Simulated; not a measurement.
**Ge2Si: geometry relaxation (part 1 of 2)**

System: Ge2Si (I4₁/amd, 6 atoms in the cell).
Method: DFT PBEsol, scalar-relativistic, plane waves, PAW, no spin polarisation.

The structure derives from an entry of the Crystallography Open Database. It belongs to a series of runs on one base structure; here: superlattice of 2 and 1 planes along [0 0 1].

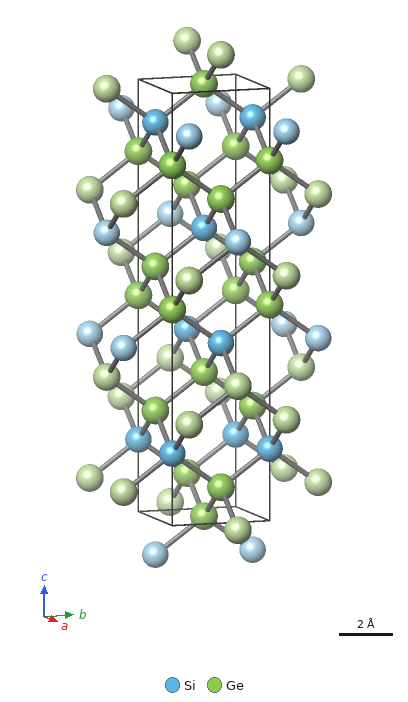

*The starting structure (ball-and-stick view of the cell 2 times as large as that of the calculation, set on its symmetry axes, seen slightly off an axis; neighbours outside the cell are drawn fainter).*

**Input**
```yaml
crystal:
  lattice:
    - [0.0, -3.9563480622, 0.0]
    - [3.9563480622, 0.0, 0.0]
    - [-1.9781740311, 1.9781740311, 8.3926816306]
  atoms:
    - { symbol: Si, position: [0.1666666667, 0.1666666667, 0.3333333333] }
    - { symbol: Ge, position: [0.5833333333, 0.0833333333, 0.1666666667] }
    - { symbol: Ge, position: [0.5, 0.5, 0.0] }
    - { symbol: Ge, position: [0.25, 0.75, 0.5] }
    - { symbol: Si, position: [0.9166666667, 0.4166666667, 0.8333333333] }
    - { symbol: Ge, position: [0.8333333333, 0.8333333333, 0.6666666667] }
basis:
  ecutwfc: 420
kpoints:
  mp_grid: { grid: [10, 10, 10] }
hamiltonian:
  xc: pbesol
scf:
  occupations: { method: gaussian, width: 0.1 }
output:
  forces: true
  stress: true
  eigenvalues: true
  populations: true
relax:
  adjacent_minimum: "off"
  f_tol: 0.01
  max_steps: 45
  cell: { stress_tol: 0.05 }
```

Run on 2 threads of Arm Neoverse V1, 24 GiB of memory available, shared host.

Command:
```bash
dft run input.yaml --threads 2 --pin off --max-ram 5120MiB --backend cpu --events-out ev --progress --plain --runs-dir out
```

**What the program printed**
```
Engine: dft, aarch64-unknown-linux-gnu
Pseudopotentials: kind: paw
Pseudopotential: Si, paw, valence charge 4, recommended cutoff 420 eV (normal), Si.paw
Pseudopotential: Ge, paw, valence charge 14, recommended cutoff 420 eV (normal), Ge.paw
Functional definition: PBEsol
  exchange = pbesol_x
  correlation = pbesol_c
Crystal: 6 atoms, lattice volume = 131.368 Å³
Basis set: ecut = 420 eV, 2561 PW (Γ), exchange–correlation on 54×54×120 points (8 copies of the dense FFT grid, shifted against one another)
Bands: 39, of which v1, the nominal top of the filled ones, is band 32 counted from 1 (31 counted from 0)
Symmetry: 16 space group operations
Space group: I41/amd (ITA 141), of the structure as read, at distance tolerance 5.1e-5 Å
k-points: 102 of 1000
Non-local potential: Si, projectors of the file, l = 0: 2, l = 1: 2, l = 2: 2
Non-local potential: Ge, projectors of the file, l = 0: 2, l = 1: 2, l = 2: 3, l = 3: 1
PAW form: soft (Blöchl's): semilocal exchange-correlation on the pseudo side does not see the compensation charge
PAW frozen core: Si, regenerated for the run's functional, and the local potential with it (the file was generated under x = pbe(κ = 0.804, μ = 0.2195149727645171), c = pbe(β = 0.06672455060314922))
PAW frozen core: Ge, regenerated for the run's functional, and the local potential with it (the file was generated under x = pbe(κ = 0.804, μ = 0.2195149727645171), c = pbe(β = 0.06672455060314922))
PAW one-centre angular grid: Si, 110 points (default); XC on 64 Gauss nodes
PAW one-centre angular grid: Ge, 590 points (default); XC on 64 Gauss nodes
Initial density: superposition of atomic densities (neutral atoms: chi_scale 0, normalization atom), corrected by the library's trained network
Initial wavefunctions: pseudopotential atomic-orbital guess
Functional: x = pbesol(κ = 0.804, μ = 0.12345679012345678), c = pbesol(β = 0.046)
SCF iter   1: F=—  HF=-18256.877219 eV  |F-HF|=—  |Δ(HF+E_count)|=         —  Δρ=2.75e-3  dr2=1.26e-2  ethr=1.77e-3  ⟨swp⟩=6.3  Hψ=15947  notcnv=0
preconditioner: auto → Resta (q_TF=auto, 2.420 Å⁻¹)  ε∞=2.6  [insulator: Δε(μ)=0.450 eV  Ē_g=20.189 eV  σ=0.100 eV  W_gap=1.00  n_scr=34 (ndim 8)  ℏωp=25.9 eV  f_vac=0.023  D(μ)=0.00/eV (n_scr^D=0)  ε∞_Penn≈2.6]
SCF iter   2: F=—  HF=-18256.872418 eV  |F-HF|=—  |Δ(HF+E_count)|=   4.80e-3  Δρ=1.67e-3  dr2=4.32e-3  ethr=1.97e-5  ⟨swp⟩=1.8  Hψ=6465  notcnv=0
SCF iter   3: F=—  HF=-18256.872467 eV  |F-HF|=—  |Δ(HF+E_count)|=   4.90e-5  Δρ=7.81e-4  dr2=3.93e-4  ethr=6.76e-6  ⟨swp⟩=2.0  Hψ=7052  notcnv=0
SCF iter   4: F=—  HF=-18256.871954 eV  |F-HF|=—  |Δ(HF+E_count)|=   5.13e-4  Δρ=3.04e-4  dr2=7.90e-5  ethr=6.14e-7  ⟨swp⟩=2.0  Hψ=7052  notcnv=0
SCF iter   5: F=—  HF=-18256.871948 eV  |F-HF|=—  |Δ(HF+E_count)|=   6.29e-6  Δρ=1.25e-4  dr2=1.21e-5  ethr=1.23e-7  ⟨swp⟩=2.0  Hψ=7052  notcnv=0
SCF iter   6: F=—  HF=-18256.871940 eV  |F-HF|=—  |Δ(HF+E_count)|=   8.17e-6  Δρ=2.46e-5  dr2=7.26e-7  ethr=1.89e-8  ⟨swp⟩=2.0  Hψ=7052  notcnv=0
SCF iter   7: F=-18256.871940 eV  HF=-18256.871940 eV  |F-HF|=3.62e-8  |Δ(HF+E_count)|=   4.01e-7  Δρ=6.48e-6  dr2=2.90e-8  ethr=1.56e-10  ⟨swp⟩=7.1  Hψ=18254  notcnv=0
SCF 1 converged in 7 iterations: F = -18256.871940 eV  dr2 = 2.90e-8
  greatest PAW one-centre occupation: 0.998 electrons in one spin orbital (limit 2), on the Ge atom at site 5 (counted from 0), in its partial waves of l = 2
relax step   1: F+E_penalty+E_count = -18256.87194030 eV  Δ(F+E_penalty+E_count) = +0.000e0 eV  max|allowed force component| = 4.906e-1 eV/Å  Δτ_max = 0.0000 Å  P = -0.449 GPa  Ω = 131.368 Å³  (7 SCF iters, dr2 threshold 1.00e-7 eV, accepted)
Crystal: 6 atoms, lattice volume = 130.711 Å³
Basis set: ecut = 420 eV, 2559 PW (Γ), exchange–correlation on 54×54×120 points (8 copies of the dense FFT grid, shifted against one another)
Initial density: handed on by an earlier stage of this run
Initial wavefunctions: those handed on with the density
iter 1 solved again at ethr=2.32e-6 eV; its pass at ethr=3.10e-3 eV (dr2=1.49e-3 eV) is discarded
SCF iter   1: F=—  HF=-18256.897477 eV  |F-HF|=—  |Δ(HF+E_count)|=         —  Δρ=1.84e-3  dr2=1.65e-3  ethr=2.32e-6  ⟨swp⟩=3.0  Hψ=19410  notcnv=0
preconditioner: auto → Resta (q_TF=auto, 2.422 Å⁻¹)  ε∞=2.7  [insulator: Δε(μ)=0.417 eV  Ē_g=20.225 eV  σ=0.100 eV  W_gap=1.00  n_scr=34 (ndim 8)  ℏωp=26.0 eV  f_vac=0.011  D(μ)=0.00/eV (n_scr^D=0)  ε∞_Penn≈2.7]
SCF iter   2: F=—  HF=-18256.897322 eV  |F-HF|=—  |Δ(HF+E_count)|=   1.55e-4  Δρ=9.51e-4  dr2=4.59e-4  ethr=2.32e-6  ⟨swp⟩=1.1  Hψ=3994  notcnv=0
SCF iter   3: F=—  HF=-18256.897291 eV  |F-HF|=—  |Δ(HF+E_count)|=   3.08e-5  Δρ=7.62e-5  dr2=6.35e-6  ethr=7.18e-7  ⟨swp⟩=1.6  Hψ=4734  notcnv=0
SCF iter   4: F=—  HF=-18256.897292 eV  |F-HF|=—  |Δ(HF+E_count)|=   1.65e-6  Δρ=3.14e-5  dr2=8.72e-7  ethr=9.37e-10  ⟨swp⟩=6.7  Hψ=18424  notcnv=0
SCF iter   5: F=-18256.897292 eV  HF=-18256.897292 eV  |F-HF|=1.05e-7  |Δ(HF+E_count)|=   7.34e-7  Δρ=1.25e-5  dr2=1.09e-7  ethr=9.37e-10  ⟨swp⟩=5.0  Hψ=16273  notcnv=0
SCF 2 converged in 5 iterations: F = -18256.897292 eV  dr2 = 1.09e-7
  greatest PAW one-centre occupation: 0.998 electrons in one spin orbital (limit 2), on the Ge atom at site 2 (counted from 0), in its partial waves of l = 2
relax step   2: F+E_penalty+E_count = -18256.89729187 eV  Δ(F+E_penalty+E_count) = -2.535e-2 eV  max|allowed force component| = 4.196e-3 eV/Å  Δτ_max = 0.0248 Å  P = -0.123 GPa  Ω = 130.711 Å³  energy of the carried Pulay correction = +9.982e-5 eV  (5 SCF iters, dr2 threshold 6.00e-7 eV, accepted)
Crystal: 6 atoms, lattice volume = 130.531 Å³
Basis set: ecut = 420 eV, 2543 PW (Γ), exchange–correlation on 54×54×120 points (8 copies of the dense FFT grid, shifted against one another)
iter 1 solved again at ethr=1.52e-8 eV; its pass at ethr=3.10e-3 eV (dr2=9.71e-6 eV) is discarded
SCF iter   1: F=—  HF=-18256.897421 eV  |F-HF|=—  |Δ(HF+E_count)|=         —  Δρ=7.67e-5  dr2=9.16e-6  ethr=1.52e-8  ⟨swp⟩=2.2  Hψ=17991  notcnv=0
preconditioner: auto → Resta (q_TF=auto, 2.423 Å⁻¹)  ε∞=2.7  [insulator: Δε(μ)=0.416 eV  Ē_g=20.230 eV  σ=0.100 eV  W_gap=1.00  n_scr=34 (ndim 8)  ℏωp=26.0 eV  f_vac=0.011  D(μ)=0.00/eV (n_scr^D=0)  ε∞_Penn≈2.7]
SCF iter   2: F=—  HF=-18256.897405 eV  |F-HF|=—  |Δ(HF+E_count)|=   1.60e-5  Δρ=4.39e-5  dr2=3.09e-6  ethr=1.43e-8  ⟨swp⟩=1.0  Hψ=3978  notcnv=0
SCF iter   3: F=-18256.897404 eV  HF=-18256.897404 eV  |F-HF|=3.41e-8  |Δ(HF+E_count)|=   1.28e-7  Δρ=5.26e-6  dr2=4.51e-8  ethr=7.26e-11  ⟨swp⟩=3.2  Hψ=16303  notcnv=0
SCF 3 converged in 3 iterations: F = -18256.897404 eV  dr2 = 4.51e-8
relax step   3: F+E_penalty+E_count = -18256.89740449 eV  Δ(F+E_penalty+E_count) = -1.126e-4 eV  max|allowed force component| = 1.659e-3 eV/Å  Δτ_max = 0.0001 Å  P = -0.018 GPa  Ω = 130.531 Å³  energy of the carried Pulay correction = +1.273e-4 eV  (3 SCF iters, dr2 threshold 4.64e-8 eV, accepted)
Initial wavefunctions: pseudopotential atomic-orbital guess (no wavefunctions were taken with the density)
iter 1 solved again at ethr=3.21e-7 eV; its pass at ethr=3.10e-3 eV (dr2=2.05e-4 eV) is discarded
SCF iter   1: F=—  HF=-18256.897295 eV  |F-HF|=—  |Δ(HF+E_count)|=         —  Δρ=7.17e-6  dr2=5.30e-8  ethr=3.21e-7  ⟨swp⟩=2.4  Hψ=24159  notcnv=0
eigensolver tolerance schedule: the retry pair's looser diagonalisation over-reported the residual by 3869.24 of it (diagonalisation noise at 0.67 of the residual, at the tolerance the schedule requests for it); recorded, not acted on — ethr = c·dr2/N_el stays at c = 1.0e-1
preconditioner: auto → Resta (q_TF=auto, 2.423 Å⁻¹)  ε∞=2.7  [insulator: Δε(μ)=0.415 eV  Ē_g=20.230 eV  σ=0.100 eV  W_gap=1.00  n_scr=34 (ndim 8)  ℏωp=26.0 eV  f_vac=0.012  D(μ)=0.00/eV (n_scr^D=0)  ε∞_Penn≈2.7]
SCF iter   2: F=—  HF=-18256.897281 eV  |F-HF|=—  |Δ(HF+E_count)|=   1.40e-5  Δρ=3.80e-6  dr2=1.98e-8  ethr=8.29e-11  ⟨swp⟩=3.0  Hψ=7823  notcnv=0
SCF iter   3: F=—  HF=-18256.897281 eV  |F-HF|=—  |Δ(HF+E_count)|=   2.70e-8  Δρ=2.47e-6  dr2=4.42e-9  ethr=3.09e-11  ⟨swp⟩=2.0  Hψ=7244  notcnv=0
SCF iter   4: F=—  HF=-18256.897281 eV  |F-HF|=—  |Δ(HF+E_count)|=   4.61e-9  Δρ=8.76e-7  dr2=1.00e-9  ethr=6.90e-12  ⟨swp⟩=2.3  Hψ=6497  notcnv=0
SCF iter   5: F=—  HF=-18256.897281 eV  |F-HF|=—  |Δ(HF+E_count)|=  1.93e-10  Δρ=2.93e-7  dr2=7.59e-11  ethr=1.57e-12  ⟨swp⟩=3.0  Hψ=7297  notcnv=0
SCF iter   6: F=-18256.897281 eV  HF=-18256.897281 eV  |F-HF|=3.64e-12  |Δ(HF+E_count)|=  3.64e-11  Δρ=3.89e-8  dr2=1.45e-12  ethr=1.00e-12  ⟨swp⟩=4.3  Hψ=14273  notcnv=0
SCF 4 converged in 6 iterations: F = -18256.897281 eV  dr2 = 1.45e-12
relax step   4: F+E_penalty+E_count = -18256.89728064 eV  Δ(F+E_penalty+E_count) = +1.238e-4 eV  max|allowed force component| = 1.661e-3 eV/Å  Δτ_max = 0.0000 Å  P = -0.018 GPa  Ω = 130.531 Å³  stress off target by 3.04e-2 GPa  SCF on the basis re-selected at this cell (its energy is not comparable with the rows above)  (6 SCF iters)
```

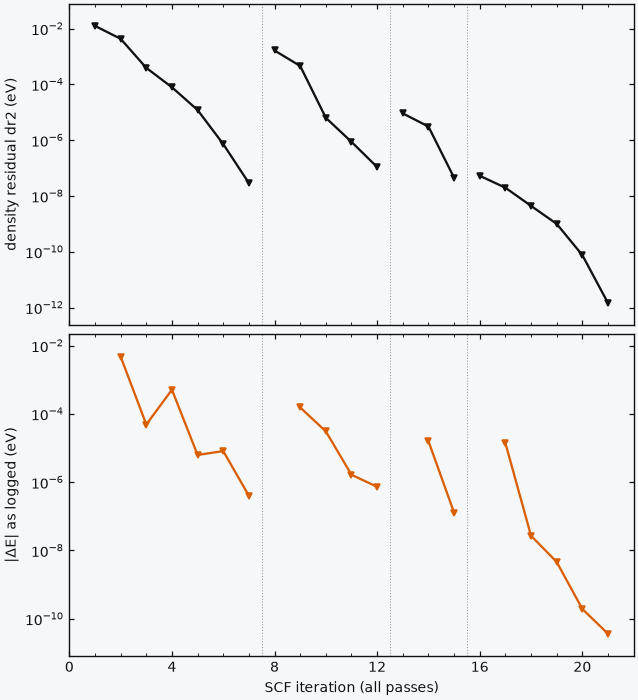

*Convergence of the self-consistent field: density residual dr2 and size of the energy change against the SCF iteration. The dotted lines part the SCF passes of the relaxation: geometry steps, rejected trials and re-solves on a re-selected basis.*

The passes take 7, 5, 3 and 6 iterations.

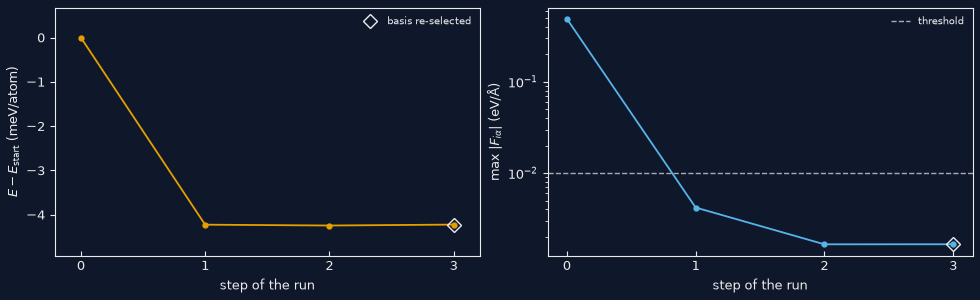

*Progress of the relaxation, step by step (the first geometry is step 0 here and step 1 in the log).*

The PBEsol cell relaxation behind this (6 atoms in its input) took 79 s of wall time on 2 threads of Arm Neoverse V1. The machine was shared, so the time is rough. The program was a development build.
